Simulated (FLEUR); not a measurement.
# EuHCl: parallel and opposed starts, part 4 of 4

A self-consistent run ends on one state, which hangs on the start. Several orders of EuHCl are started in FLEUR and their energies compared.

FLEUR MaX-R8.1; PBE with U = 6 eV on Eu f; all-electron FLAPW, Dirac cores, scalar-relativistic bands.

So far, largest spin moment in the muffin-tin sphere (μB): step 2 (order 1, typed as ferro ++) 6.95; step 3 (start 2: antiferro +-) 6.96.

### 6. Spin–orbit coupling, moments along [001]

Level of this step: PBE with U = 6 eV on Eu f; all-electron FLAPW, Dirac cores, scalar-relativistic bands with spin-orbit coupling (FLEUR).

Spin–orbit coupling ties the spins to the lattice and lets orbital moments form.

A new self-consistent run of the start antiferro +-, with the moments along z. Here n_mmp_mat seeds f states of whole m by Hund's three rules.

Input file inp.xml:

```
<?xml version="1.0" encoding="UTF-8" standalone="no"?>
<fleurInput fleurInputVersion="0.39">
   <comment>
      EuHCl
   </comment>
   <calculationSetup>
      <cutoffs Kmax="3.6" Gmax="10.8" GmaxXC="10.8" numbands="170"/>
      <scfLoop itmax="130" minDistance="0.0001" maxIterBroyd="15" imix="Anderson" alpha="0.05" precondParam="0.0" spinf="2.0" sdNocoIR="T"/>
      <coreElectrons ctail="T" frcor="F" kcrel="0" coretail_lmax="0"/>
      <xcFunctional name="pbe" relativisticCorrections="F"/>
      <magnetism jspins="2"/>
      <soc l_soc="T" theta="0.0" phi="0.0" spav="F"/>
      <expertModes spex="0" secvar="F"/>
      <geometryOptimization l_f="F" forcealpha="1.0" forcemix="BFGS" epsdisp="0.00001" epsforce="0.00001"/>
      <ldaU l_linMix="F" mixParam="0.05" spinf="1.0"/>
   </calculationSetup>
   <cell>
      <bzIntegration valenceElectrons="50.0" mode="hist" fermiSmearingEnergy="0.00293995">
         <kPointListSelection listName="default-1"/>
         <xi:include xmlns:xi="http://www.w3.org/2001/XInclude" href="kpts.xml"> </xi:include>
      </bzIntegration>
      <xi:include xmlns:xi="http://www.w3.org/2001/XInclude" href="sym.xml"> </xi:include>
      <bulkLattice scale="1.0">
         <bravaisMatrix>
            <row-1>    7.5947650562788231     0.0000000000000000     0.0000000000000000</row-1>
            <row-2>    0.0000000000000000     7.5947650562788231     0.0000000000000000</row-2>
            <row-3>    0.0000000000000000     0.0000000000000000    13.0957792722781985</row-3>
         </bravaisMatrix>
      </bulkLattice>
   </cell>
   <atomSpecies>
      <species name="Europium (7.001" element="Eu" atomicNumber="63">
         <mtSphere radius="2.8" gridPoints="925" logIncrement="0.014"/>
         <atomicCutoffs lmax="10" lnonsphr="8"/>
         <electronConfig flipSpins="F">
            <coreConfig>(1s1/2) (2s1/2) (2p1/2) (2p3/2) (3s1/2) (3p1/2) (3p3/2) (4s1/2) (3d3/2) (3d5/2) (4p1/2) (4p3/2) (4d3/2) (4d5/2)</coreConfig>
            <valenceConfig>(5s1/2) (5p1/2) (5p3/2) (6s1/2) (4f5/2) (4f7/2)</valenceConfig>
            <stateOccupation state="(4f5/2)" spinUp="3.0" spinDown="0.0"/>
            <stateOccupation state="(4f7/2)" spinUp="4.0" spinDown="0.0"/>
         </electronConfig>
         <energyParameters s="6" p="6" d="5" f="4"/>
         <ldaU l="3" U="6.0" J="0.0" l_amf="F"/>
         <lo type="SCLO" l="0" n="5" eDeriv="0"/>
         <lo type="SCLO" l="1" n="5" eDeriv="0"/>
      </species>
      <species name="Europium (-7.001" element="Eu" atomicNumber="63">
         <mtSphere radius="2.8" gridPoints="925" logIncrement="0.014"/>
         <atomicCutoffs lmax="10" lnonsphr="8"/>
         <electronConfig flipSpins="F">
            <coreConfig>(1s1/2) (2s1/2) (2p1/2) (2p3/2) (3s1/2) (3p1/2) (3p3/2) (4s1/2) (3d3/2) (3d5/2) (4p1/2) (4p3/2) (4d3/2) (4d5/2)</coreConfig>
            <valenceConfig>(5s1/2) (5p1/2) (5p3/2) (6s1/2) (4f5/2) (4f7/2)</valenceConfig>
            <stateOccupation state="(4f5/2)" spinUp="0.0" spinDown="3.0"/>
            <stateOccupation state="(4f7/2)" spinUp="0.0" spinDown="4.0"/>
         </electronConfig>
         <energyParameters s="6" p="6" d="5" f="4"/>
         <ldaU l="3" U="6.0" J="0.0" l_amf="F"/>
         <lo type="SCLO" l="0" n="5" eDeriv="0"/>
         <lo type="SCLO" l="1" n="5" eDeriv="0"/>
      </species>
      <species name="Hydrogen (H)" element="H" atomicNumber="1">
         <mtSphere radius="1.37" gridPoints="453" logIncrement="0.019"/>
         <atomicCutoffs lmax="6" lnonsphr="4"/>
         <electronConfig flipSpins="F">
            <coreConfig></coreConfig>
            <valenceConfig>(1s1/2)</valenceConfig>
            <stateOccupation state="(1s1/2)" spinUp="0.500000" spinDown="0.500000"/>
         </electronConfig>
         <energyParameters s="1" p="2" d="3" f="4"/>
      </species>
      <species name="Chlorine (Cl)" element="Cl" atomicNumber="17">
         <mtSphere radius="2.77" gridPoints="915" logIncrement="0.013"/>
         <atomicCutoffs lmax="10" lnonsphr="8"/>
         <electronConfig flipSpins="F">
            <coreConfig>(1s1/2) (2s1/2) (2p1/2) (2p3/2)</coreConfig>
            <valenceConfig>(3s1/2) (3p1/2) (3p3/2)</valenceConfig>
            <stateOccupation state="(3p1/2)" spinUp="0.833333" spinDown="0.833333"/>
            <stateOccupation state="(3p3/2)" spinUp="1.666667" spinDown="1.666667"/>
         </electronConfig>
         <energyParameters s="3" p="3" d="3" f="4"/>
      </species>
   </atomSpecies>
   <atomGroups>
      <atomGroup species="Europium (7.001">
         <relPos label="                   1">.0000000000 1.000/2.000 -.2014565000</relPos>
         <force calculate="T" relaxXYZ="TTT"/>
      </atomGroup>
      <atomGroup species="Europium (-7.001">
         <relPos label="                   2">1.000/2.000 .0000000000 .2014565000</relPos>
         <force calculate="T" relaxXYZ="TTT"/>
      </atomGroup>
      <atomGroup species="Hydrogen (H)">
         <relPos label="                   3">.0000000000 .0000000000 .0000000000</relPos>
         <relPos label="                   4">1.000/2.000 1.000/2.000 .0000000000</relPos>
         <force calculate="T" relaxXYZ="TTT"/>
      </atomGroup>
      <atomGroup species="Chlorine (Cl)">
         <relPos label="                   5">.0000000000 1.000/2.000 .3505512700</relPos>
         <force calculate="T" relaxXYZ="TTT"/>
      </atomGroup>
      <atomGroup species="Chlorine (Cl)">
         <relPos label="                   6">1.000/2.000 .0000000000 -.3505512700</relPos>
         <force calculate="T" relaxXYZ="TTT"/>
      </atomGroup>
   </atomGroups>
   <output dos="F" band="F" slice="F">
      <bandDOS minEnergy="-.5*Htr" maxEnergy="0.5*Htr" sigma="0.015" storeEVData="T"/>
      <plotting iplot="0" polar="F">
         <plot TwoD="T" vec1="  1.0  0.0  0.0" vec2="  0.0  1.0  0.0" vec3="  0.0  0.0  1.0" zero="  0.0  0.0  0.0" file="plot"/>
      </plotting>
      <moessbauerParams electricFieldGradient="F" isomerShift="F" coreHyperfine="F" valenceHyperfine="F"/>
   </output>
</fleurInput>
```

Input file crystal.txt:

```
EuHCl
&input film=F cartesian=F /
4.01897659000  0.00000000000  0.00000000000
0.00000000000  4.01897659000  0.00000000000
0.00000000000  0.00000000000  6.92998795000
1.8897261246
1.0 1.0 1.0

6
63 0.00000000000  0.50000000000  0.79854350000 : 7.001
63 0.50000000000  0.00000000000  0.20145650000 : -7.001
1 0.00000000000  0.00000000000  0.00000000000
1 0.50000000000  0.50000000000  0.00000000000
17 0.00000000000  0.50000000000  0.35055127000
17 0.50000000000  0.00000000000  0.64944873000

&soc 0.0000000 0.0000000 /
&kpt div1=6 div2=6 div3=6 gamma=T /
```

The run is started by

```console
> OMP_NUM_THREADS=1 inpgen -f crystal.txt > inpgen.log  # inp.xml is then edited as shown
> OMP_NUM_THREADS=1 mpirun -n 4 fleur_MPI > fleur.log
```

What it wrote:

```text
[banner, memory and clock lines left out]
Welcome to FLEUR        (www.flapw.de)
      MaX-Release 8.1          (www.max-centre.eu)

 ========== k-point set info ==========
 Selected k-point list: default-1
 k-point list type: mesh
 0 x 0 x 0
 Number of k points: 68

 [... set-up left out ...]
 Iteration:     1   Distance:       7.86848762 me/bohr^3
Nuclear radius smaller than smallest radial mesh point for atom type 3 -- skipping its core isomer shift
 Iteration:     2   Distance:       7.17186964 me/bohr^3
Nuclear radius smaller than smallest radial mesh point for atom type 3 -- skipping its core isomer shift
 Iteration:     3   Distance:       3.38942523 me/bohr^3
Nuclear radius smaller than smallest radial mesh point for atom type 3 -- skipping its core isomer shift
 Iteration:     4   Distance:       2.19521180 me/bohr^3
Nuclear radius smaller than smallest radial mesh point for atom type 3 -- skipping its core isomer shift
 Iteration:     5   Distance:       1.06438829 me/bohr^3
Nuclear radius smaller than smallest radial mesh point for atom type 3 -- skipping its core isomer shift
 Iteration:     6   Distance:       0.47924894 me/bohr^3
Nuclear radius smaller than smallest radial mesh point for atom type 3 -- skipping its core isomer shift
 Iteration:     7   Distance:       0.33609263 me/bohr^3
Nuclear radius smaller than smallest radial mesh point for atom type 3 -- skipping its core isomer shift
 Iteration:     8   Distance:       0.08137190 me/bohr^3
Nuclear radius smaller than smallest radial mesh point for atom type 3 -- skipping its core isomer shift
 Iteration:     9   Distance:       0.05064432 me/bohr^3
Nuclear radius smaller than smallest radial mesh point for atom type 3 -- skipping its core isomer shift
 Iteration:    10   Distance:       0.01873195 me/bohr^3
Nuclear radius smaller than smallest radial mesh point for atom type 3 -- skipping its core isomer shift
 Iteration:    11   Distance:       0.01038421 me/bohr^3
Nuclear radius smaller than smallest radial mesh point for atom type 3 -- skipping its core isomer shift
 Iteration:    12   Distance:       0.00879912 me/bohr^3
Nuclear radius smaller than smallest radial mesh point for atom type 3 -- skipping its core isomer shift
 Iteration:    13   Distance:       0.00188816 me/bohr^3
Nuclear radius smaller than smallest radial mesh point for atom type 3 -- skipping its core isomer shift
 Iteration:    14   Distance:       0.00095603 me/bohr^3
Nuclear radius smaller than smallest radial mesh point for atom type 3 -- skipping its core isomer shift
 Iteration:    15   Distance:       0.00060919 me/bohr^3
Nuclear radius smaller than smallest radial mesh point for atom type 3 -- skipping its core isomer shift
 Iteration:    16   Distance:       0.00055705 me/bohr^3
Nuclear radius smaller than smallest radial mesh point for atom type 3 -- skipping its core isomer shift
 Iteration:    17   Distance:       0.00024183 me/bohr^3
Nuclear radius smaller than smallest radial mesh point for atom type 3 -- skipping its core isomer shift
 Iteration:    18   Distance:       0.00008740 me/bohr^3

 ********************************************************************
 Run finished successfully
 Stop message:
   all done
 ********************************************************************

--- out.xml (last complete iteration) ---
<iteration numberForCurrentRun="   18" overallNumber="   18">
         [... left out ...]
         <bandgap value="2.3470440668" units="eV"/>
         <sumValenceSingleParticleEnergies value="-7.6048403227" units="Htr"/>
         <FermiEnergy value="0.1949067782" units="Htr"/>
         [... left out ...]
         <magneticMomentsInMTSpheres units="muBohr">
            <globalMagMoment atomType="1" vec="0.00000   0.00000   6.95086"/>
            <globalMagMoment atomType="2" vec="0.00000   0.00000  -6.95086"/>
            <globalMagMoment atomType="3" vec="0.00000   0.00000   0.00000"/>
            <globalMagMoment atomType="4" vec="0.00000   0.00000   0.00747"/>
            <globalMagMoment atomType="5" vec="0.00000   0.00000  -0.00747"/>
         </magneticMomentsInMTSpheres>
         <orbitalMomentsInMTSpheres units="muBohr">
            <globalMagMoment atomType="1" vec="0.00000   0.00000  -0.00886"/>
            <globalMagMoment atomType="2" vec="0.00000   0.00000   0.00886"/>
            <globalMagMoment atomType="3" vec="0.00000   0.00000   0.00000"/>
            <globalMagMoment atomType="4" vec="0.00000   0.00000   0.00092"/>
            <globalMagMoment atomType="5" vec="0.00000   0.00000  -0.00092"/>
         </orbitalMomentsInMTSpheres>
         [... left out ...]
         <totalEnergy value="   -22629.4758659139" units="Htr">
            <sumOfEigenvalues value="   -13870.9146246479">
               <coreElectrons value="-13863.3097843251"/>
               <valenceElectrons value="-7.6048403227"/>
            </sumOfEigenvalues>
         [... left out ...]
            <freeEnergy value="-22629.4758659139"/>
            <extrapolationTo0K value="-22629.4758659139"/>
         </totalEnergy>
         [... left out ...]
         <ldaUDensityMatrixConvergence>
            <distance spin="1" distance="0.000001"/>
            <distance spin="2" distance="0.000001"/>
         </ldaUDensityMatrixConvergence>
         <densityConvergence units="me/bohr^3">
            <chargeDensity spin="1" distance="0.0000606732"/>
            <chargeDensity spin="2" distance="0.0000606738"/>
            <overallChargeDensity distance="0.0000874005"/>
            <spinDensity distance="0.0000841799"/>
         </densityConvergence>
      </iteration>
```

Run time: 7 min. Hardware: 4 MPI ranks of Intel Xeon Platinum 8488C (Sapphire Rapids), shared host; peak memory 0.99 GiB.

Spin moment in the muffin-tin sphere by atom:

```
atom  spin moment in the muffin-tin sphere (μB)
 Eu1                                       6.95
 Eu2                                      -6.95
  H3                                       0.00
  H4                                       0.00
 Cl5                                       0.01
 Cl6                                      -0.01
```

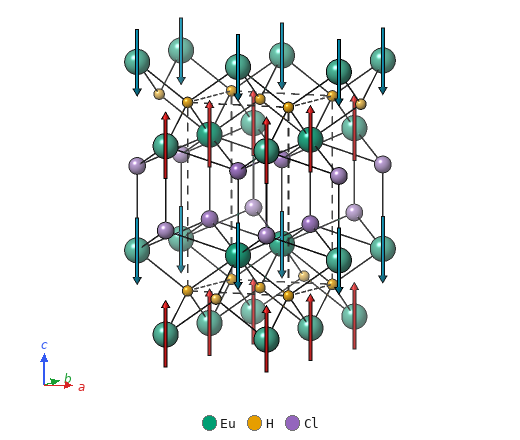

Spin moment in the muffin-tin sphere as arrows, the longest 6.95 μB. Up and down stand for the sign. Arrows give size and sign along the axis of quantisation, drawn up and down the page. The two directions have two colours. Some periodic images of atoms are drawn too.

Read from the output:

```yaml
free_energy: -615779.4083 eV
program_s_band_gap_on_this_mesh_in_a_metal_only_a_level_spacing: 2.347 eV
magnetization: 0 μB
final_state: antiferromagnetic
orbital_moment_along_the_spin: -0.00886 μB
```

Orbital moment in the sphere, along the spin axis by atom:

```
atom  orbital moment in the sphere, along the spin axis (μB)
 Eu1                                                 -0.0089
 Eu2                                                  0.0089
  H3                                                  0.0000
  H4                                                  0.0000
 Cl5                                                  0.0009
 Cl6                                                 -0.0009
```

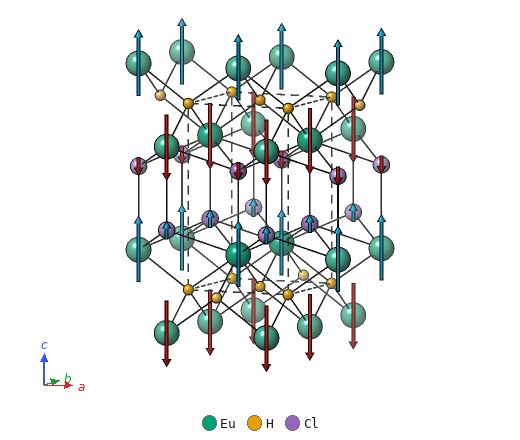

Orbital moment in the sphere, along the spin axis as arrows, the longest 0.00886 μB. Up and down stand for the sign. Arrows give size and sign along the axis of quantisation, drawn up and down the page. Each arrow also spans its atom, so small moments look longer than they are. The two directions have two colours. Some periodic images of atoms are drawn too.

### 7. Summary of results

```json
{
  "lowest state found": "antiferromagnetic (typed antiferro +-)",
  "largest site spin moment": "6.96 μB",
  "next finished state": "ferromagnetic, 1.10 meV a seeded atom higher",
  "orbital moment on the atom of largest spin, along its spin (spin–orbit run)": "-0.00886 μB",
  "spin plus orbital moment": "Eu 6.94 μB"
}
```

In words: The lowest state found is antiferromagnetic, reached from the start antiferro +-, with moments up to 6.96 μB. The two lowest states lie so close that the mesh, the functional or spin–orbit coupling could swap them. The shell is near half filling, where Hund's rules give no orbital moment. This is the lowest of 2 finished starts, no proof of the ground state. The f shell is half filled, so the spin-only picture is fair.

[Logs and program files are shortened in this print: banners, set-up blocks, solver, clock and traceback lines can be left out without a mark of their own.]

[Logs are printed without paths, hosts, clocks, repeated set-up lines and the standing remarks that a program may print on its own settings, such as how far it seeks lower states.]

[Hosts, paths, dates, database ids (printed as entryN), source tags and the programs' standing remarks are cut or masked in the printed files.]

[Where a cell is said to come from a database of computed structures, the database is the Materials Project.]
